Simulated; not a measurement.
# Band structure of TiCo by spin

TiCo in the cubic space group Pm3̄m, a = 2.986 Å. Computed with PBEsol (a plane-wave cutoff of 420 eV and 14 × 14 × 14 k-points). The cell of 2 atoms carries a moment of 0.80 μB. Zero is the Fermi level, the same for both spins.

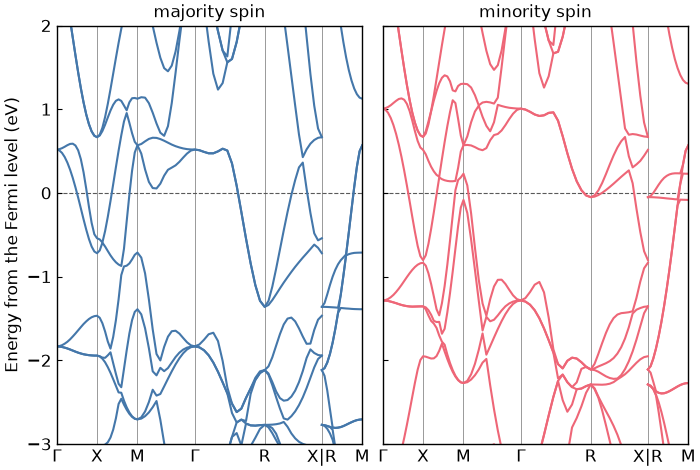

Two majority bands cross the Fermi level. Three minority bands cross the Fermi level. The bands are those of this one magnetic state; whether another order of the moments lies lower isn't tested here. Whether TiCo takes this structure at room conditions isn't tested here.

The run (SCF, bands and DOS, PBEsol, spin-polarised, TiCo, 2 atoms, k-mesh 14×14×14, cutoff 420 eV, dense mesh 22×22×22) took 20 s on 2 threads of AMD EPYC 7R43 (Zen 3), shared host.
